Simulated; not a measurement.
# H_S (0) in a 54-atom cell of MgS (F-43m), part 2 of 2

One charge state (0) of a hydrogen on a lattice site in MgS (F-43m), run in a cell of 54 host atoms with 1 S taken out and 1 H put in.

Plane-wave PAW DFT, r2SCAN; relaxation and single points of a defect supercell.

So far: The starting structure; Relaxation, r2SCAN.

## (2) Relaxation, r2SCAN (continued)

Level of this step: plane-wave PAW DFT, r2SCAN; relaxation of all atoms of a defect supercell; PAW set soft_1.

Relaxation path:

```tsv
step	energy less that of the first step (eV)	largest force component (eV/Å)
1	0.0000	0.5825
2	-0.6620	0.5695
3	-0.8696	0.5987
4	-0.9909	0.3013
5	-1.0742	0.2088
6	-1.1493	0.1604
7	-1.1937	0.1282
8	-1.1701	0.4313
9	-1.2128	0.0323
10	-1.2110	0.0857
11	-1.2155	0.0121
12	-1.2158	0.0087
```

Relaxation steps 8, 10 were tried and not accepted.

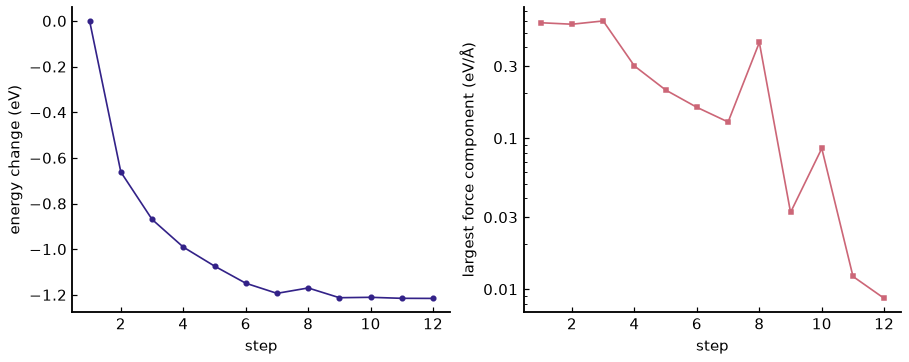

Energy and largest force along the relaxation.

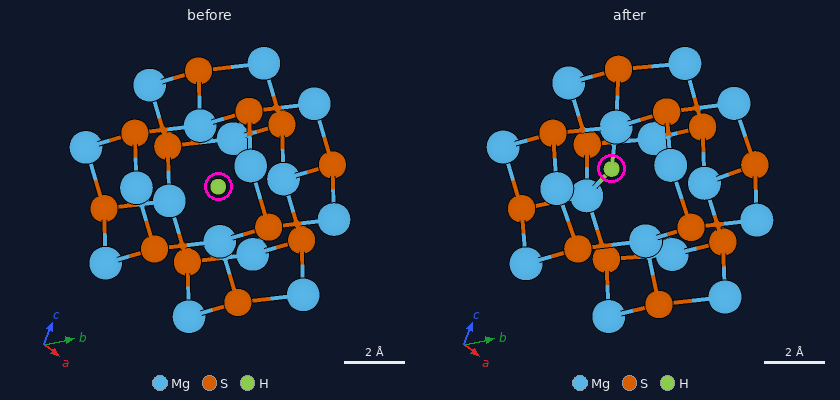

Before and after: the atoms that start within 5 Å of the centre. H28, which moves most, is ringed if it is among them.

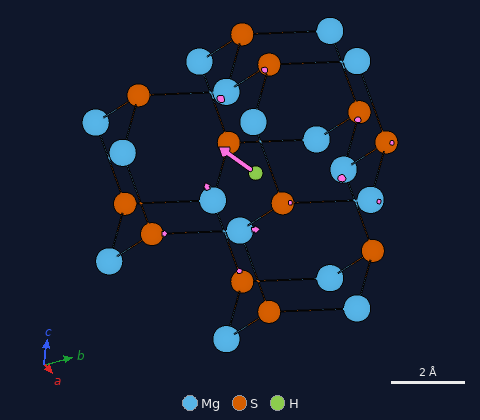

Displacements in the relaxation from the typed sites near the centre, exaggerated, the mean shift taken out; the longest in the cell stands for 1.09 Å.

The atoms that moved most (Å, from the sites as typed, ahead of the random displacement, the mean shift of all atoms taken out):

```tsv
atom	dx	dy	dz	length
H28	-0.026	-0.028	-1.094	1.094
Mg45	0.133	-0.105	0.135	0.217
Mg33	-0.105	0.133	0.132	0.215
Mg29	-0.138	-0.138	-0.086	0.214
Mg27	0.105	0.104	-0.132	0.198
S40	0.088	-0.083	0.093	0.153
S16	-0.081	0.086	0.093	0.150
S30	-0.091	-0.089	-0.059	0.140
```

The largest force component ends at 0.0087 eV/Å, within the tolerance of 0.02 eV/Å. The energy fell by 1.22 eV, counted from the randomly displaced start.

Neighbours of H28 at the end:

```tsv
atom	distance (Å)
Mg27	1.872
Mg29	1.890
Mg33	3.216
Mg45	3.219
S10	3.336
S22	3.337
S12	3.361
S24	3.363
```

## (3) Single point

Defect states can disperse in a cell of this size, so the energy is taken again at a 2×2×2 shifted mesh, on the relaxed structure. This run also reports how far each state near the gap is spread, and the spin density at the nuclei.

The sampling is now a 2×2×2 shifted mesh.

q0_M1.point/input.yaml

```yaml
crystal:
  checkpoint: "../q0_M1.relax.run"
  host: checkpoint
basis:
  ecutwfc: 500
  xc_grid: 2
hamiltonian:
  xc: r2scan
  pseudopotentials: { kind: paw, paw: { folder: soft_1 } }
kpoints:
  mp_grid: { grid: [2, 2, 2], shift: [0.5, 0.5, 0.5] }
magnetization:
  spin_polarized: true
  initial_magnetization: 1
  spin_locking: { lock_magnetization: hard }
scf:
  occupations: { method: fermi_dirac, width: 0.01 }
  max_iter: 60
output:
  forces: true
  eigenvalues: true
  charged_corrections:
    epsilon: 4.14
    static_epsilon: 6.73
    defect_position: [0.416667, 0.416667, 0.416667]
  eigenstates: { localisation: true }
  populations: true
  efg: {}
checkpoint:
  read: "../q0_M1.relax.run"
  write: "../q0_M1.point.run"
  compress: false
  write_wavefunctions: false
  write_every: 100000
```

Command:

```bash
$ dft run input.yaml --threads 4 --pin off --max-ram 15073MiB --backend cpu --events-out ev --progress --plain --runs-dir out
```

Numbers of over 12 decimals in the logs are rounded to 6 here.

What it wrote:

```text
[...]
crystal.checkpoint: the structure is that of <dir>, a `relax` run, at its step 12: its result, under r2scan at a charge of 0 e; 54 atoms read, 0 with a starting moment; crystal.structure_sha256 for this input is
[...]
Crystal: 54 atoms, lattice volume = 1226.153 Å³
Basis set: ecut = 500 eV, 30923 PW (Γ), exchange–correlation on 180×180×180 points (8 copies of the dense FFT grid, shifted against one another)
Bands: 268, of which v1, the nominal top of the filled ones, is band 214 counted from 1 (213 counted from 0)
Symmetry: 1 space group operations
[...]
k-points: 4 of 8 (time reversal used)
[...]
Stability of the state it starts from, as read at its close in the collinear treatment: not read, because the mixer in use, unlike msr1, does not test its closes by its own steps (another_mixer); its run was given moments
Starting moments: Σ|m| = 1 μB on 54 of 54 sites; this step starts from the density that it was given
[...]
SCF iter  11: F=-75663.892551 eV  HF=-75663.892551 eV  |F-HF|=1.37e-9  |Δ(HF+E_count)|=   1.96e-8  Δρ=2.63e-7 (↑2.63e-7 ↓2.49e-7)  dr2=2.86e-9  dr2_τ=4.73e-11  dr2_m=5.77e-11  M=1.000 μB ∫|m|=1.081 μB  ethr=3.23e-12  ⟨swp⟩=3.1  Hψ=4667  notcnv=0
SCF 1 converged in 11 iterations: F = -75663.892551 eV  dr2 = 2.86e-9
[...]
this state was not tested for a lower state beside it, because the mixer in use, unlike msr1, does not test its closes by its own steps (another_mixer; see scf.mixing.algorithm and scf.lower_state_search)
SCF converged after 11 iterations
Magnetization: 1.0000 μB (214.0000 up, 213.0000 down)
Absolute magnetization: 1.0764 μB (∫|ρ↑−ρ↓|, with the PAW one-centre terms)
[...]
Per-site moments (μB) at R_I (Å): [(3.7992946152717653e-6, 1.010882), (0.000374391, 1.011481), (0.00114676, 1.011966), [... 51 left out ...]
Free energy (F): -75663.892551 eV
[...]
Internal energy: -75663.892551 eV  (E = F + TS)
E sigma→0 (E₀):  -75663.892551 eV
Fermi energy:    5.985284 (↑ 6.217510, ↓ 4.638641) eV
[...]
--- Forces (eV/Å), atoms counted from 1 ---
  atom   1  Mg     0.00415608     0.00408777     0.00894604
  atom   2  S     -0.00440318    -0.00532237    -0.00794544
  [... 13 atoms left out ...]
  atom  16  S      0.00163269    -0.00952205    -0.00401117
  [... 7 atoms left out ...]
  atom  24  S      0.01069539    -0.00945807    -0.01246261
  [... 1 atom left out ...]
  atom  26  S     -0.01118055    -0.01134274    -0.01128139
  atom  27  Mg     0.01881291     0.01895988     0.02046634
  atom  28  H      0.04051718     0.04164281     0.02907629
  atom  29  Mg    -0.01883530    -0.01951726    -0.02916622
  atom  30  S     -0.01274407    -0.01497511     0.00360803
  [... 2 atoms left out ...]
  atom  33  Mg    -0.04298455     0.00075085     0.00781458
  [... 6 atoms left out ...]
  atom  40  S     -0.01224678     0.00261642    -0.00370658
  [... 4 atoms left out ...]
  atom  45  Mg     0.00136081    -0.04410252     0.00665486
  [... 9 atoms left out ...]
  max |Σ_I F_I| component: 1.83e-2 eV/Å
--- PAW observables at the nuclei: V_zz in 10²¹ V/m², potentials from the cell's mean, atoms counted from 1 ---
  [... 30 lines on atoms farther from the defect left out ...]
  atom  16  S  V_zz =    +2.051056   η = 0.0913   by run symmetry: allowed
            electrostatic potential = -1630.098713 V   contact ρ = 19864.414745 e/Å³   contact ρ_s (e/Å³): all electrons +0.116627, valence +0.113565
  [... 14 lines on atoms farther from the defect left out ...]
  atom  24  S  V_zz =    +0.380724   η = 0.0142   by run symmetry: allowed
[...]
atom  26  S  V_zz =    +1.955695   η = 0.0044   by run symmetry: allowed
[...]
atom  27  Mg V_zz =    +1.291796   η = 0.1040   by run symmetry: allowed
[...]
atom  28  H  V_zz =    +0.854951   η = 0.0015   by run symmetry: allowed
[...]
atom  29  Mg V_zz =    +1.253074   η = 0.2316   by run symmetry: allowed
[...]
atom  30  S  V_zz =    +2.100681   η = 0.0875   by run symmetry: allowed
[...]
atom  33  Mg V_zz =    +1.312663   η = 0.6247   by run symmetry: allowed
[...]
atom  40  S  V_zz =    +2.044720   η = 0.0900   by run symmetry: allowed
[...]
atom  45  Mg V_zz =    +1.312754   η = 0.6285   by run symmetry: allowed
[...]
--- Band table (eV; the first three rows and the last of 8) ---
[...]
[... further k-points left out ...]
--- Löwdin populations: 54 sites ---
  site symbol       q [e]    m [muB]
     0     Mg      8.5658     0.0000
     1      S      7.3190     0.0007
  [... 13 atoms left out ...]
    15      S      7.3199     0.0140
  [... 7 atoms left out ...]
    23      S      7.3228     0.0011
  [... 1 atom left out ...]
    25      S      7.3068     0.0014
    26     Mg      8.5640    -0.0014
    27      H      1.6707     0.0366
    28     Mg      8.5670    -0.0000
    29      S      7.3051     0.0025
  [... 2 atoms left out ...]
    32     Mg      8.7499     0.2369
  [... 6 atoms left out ...]
    39      S      7.3199     0.0140
  [... 4 atoms left out ...]
    44     Mg      8.7499     0.2370
  [... 9 atoms left out ...]
  spilling = 0.007869 (of n_electrons = 427.000000)
```

The job ended after 5.6 min (4 threads of Arm Neoverse V2, shared host; peak memory 8.3 GiB; 21 min of CPU time).

Under r2SCAN at a 2×2×2 shifted mesh the largest force component on this structure is 0.04 eV/Å.

States next to the filling edge at the first k-point, on the run's own zero (eigenstates.tsv). The participation number counts the atoms that a state is spread over, of 54; bands count from 0.

```tsv
spin	band	energy (eV)	occupation	participation	largest share on	share
down	207	2.433	1.00	30.5	S4	0.06
down	208	2.447	1.00	29.9	S40	0.06
down	209	2.498	1.00	28.3	S54	0.06
down	210	2.506	1.00	30.9	S30	0.05
down	211	2.638	1.00	29.5	S30	0.05
down	212	2.644	1.00	32.3	S6	0.05
down	213	6.629	0.00	12.1	Mg33	0.17
down	214	7.335	0.00	47.3	Mg33	0.04
down	215	7.517	0.00	35.8	Mg27	0.08
down	216	7.657	0.00	49.1	Mg33	0.04
down	217	7.658	0.00	48.5	Mg45	0.04
up	208	2.441	1.00	30.0	S40	0.06
up	209	2.492	1.00	28.5	S54	0.06
up	210	2.499	1.00	30.5	S30	0.05
up	211	2.633	1.00	29.2	S36	0.05
up	212	2.637	1.00	31.2	S6	0.05
up	213	5.305	1.00	6.2	Mg33	0.25
up	214	7.202	0.00	45.2	Mg27	0.05
up	215	7.435	0.00	36.9	Mg29	0.06
up	216	7.555	0.00	20.3	Mg33	0.13
up	217	7.558	0.00	44.4	Mg45	0.06
up	218	7.717	0.00	45.1	Mg45	0.05
```

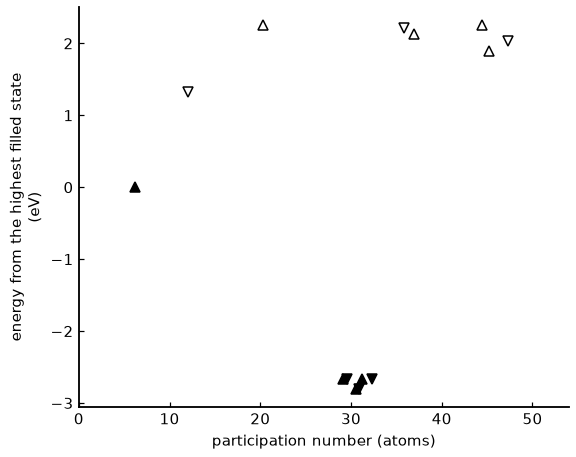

States next to the filling edge at the first k-point: energy against spread. Filled marks are occupied, open marks empty; triangles up and down are the spins.

Under r2SCAN at the first k-point of a 2×2×2 shifted mesh, the highest filled state is spin up, spread over 6 of 54 atoms, and the lowest empty one, 1.32 eV above it, is spin down, spread over 12 of 54 atoms.

Löwdin populations of the atoms near the centre, and their excess over far atoms of the same element, which can also hold differences between inequivalent host sites (the log counts sites from 0):

```tsv
atom	distance from the centre (Å)	electrons	excess
H28	1.09	1.671	-
Mg29	2.35	8.567	0.001
Mg45	2.40	8.750	0.184
Mg33	2.40	8.750	0.184
Mg27	2.41	8.564	-0.002
S30	3.88	7.305	-0.014
S40	3.88	7.320	0.000
S26	3.88	7.307	-0.013
```

The largest moments in the atoms' spheres: Mg45 0.05, Mg33 0.05, H28 0.05, S34 0.02, S46 0.02, S32 0.02 μB.

Contact couplings A = (2/3) μ0 ge μB gN μN ρs / (2S h), for each element's most abundant magnetic isotope:

```tsv
atom	isotope	distance from the centre (Å)	contact spin density (e/Å³)	A (MHz)
H28	1H	1.09	0.177	117.3
Mg33	25Mg	2.40	1.66	-67.2
Mg45	25Mg	2.40	1.66	-67.2
S34	33S	4.07	0.445	22.6
S46	33S	4.07	0.444	22.6
S32	33S	4.05	0.419	21.3
S44	33S	4.05	0.418	21.3
S40	33S	3.88	0.117	6.0
S16	33S	3.89	0.117	5.9
S30	33S	3.88	0.113	5.7
```

From the caveats of place-levels on the r2SCAN run of this state at a 2×2×2 shifted mesh, each cut to its opening words:

- charge 0 (1 μB): flagged: stability check not made

## (4) What came out

| Property | Result |
| --- | --- |
| charge | 0 |
| total moment | 1.00 μB, locked in the input |
| energy gained in the first finished relaxation of this state as set up | 1.22 eV, from the randomly displaced start |
| largest displacement from the ideal sites | 1.09 Å |
| neighbours of H28 | Mg 1.87, Mg 1.89, Mg 3.22, Mg 3.22, S 3.34, S 3.34, S 3.36, S 3.36 Å |
| move of H28 off its site | 1.09 Å |
| highest filled state at the first k-point | spin up, spread over 6 of 54 atoms |
| lowest empty state at the first k-point | 1.32 eV above it, spin down, spread over 12 of 54 atoms |
| largest contact hyperfine coupling | 117 MHz (1H, H28) |

In words: At charge 0 the cell relaxes by 1.22 eV from its start (a figure that depends in part on that start) in its first finished relaxation; after the last one (r2SCAN) atoms stand up to 1.09 Å from the ideal sites; at the first k-point the highest filled state is spread over 6 of 54 atoms and the lowest empty one lies 1.32 eV above it. place-levels (r2SCAN) holds charge 0 at 1 μB, and puts (+1/0) at 3.16 eV and (0/−1) at 3.19 eV above the valence top, with a gap of 4.14 eV. The energy fell by 1.216 eV from the randomly displaced start; against the sites as typed, H28 ends farthest off, by 1.09 Å, once the mean shift is taken out. H28 ends 1.09 Å from where it was put, so the defect's name tells the start alone. Limits: r2SCAN makes the gap too small and tends to spread out bound carriers.

[Logs are printed without paths, hosts, clocks, repeated set-up lines and the standing remarks that a program may print on its own settings, such as how far it seeks lower states.]

[Hosts, paths, dates, database ids (printed as entryN), source tags and the programs' standing remarks are cut or masked in the printed files.]

[A defect's name tells the site on which it was built; relaxed atoms can leave that site.]

[For some hosts the program warned that the k-mesh of the response run may be too coarse for force constants and the static dielectric constant; such warnings are not shown here.]
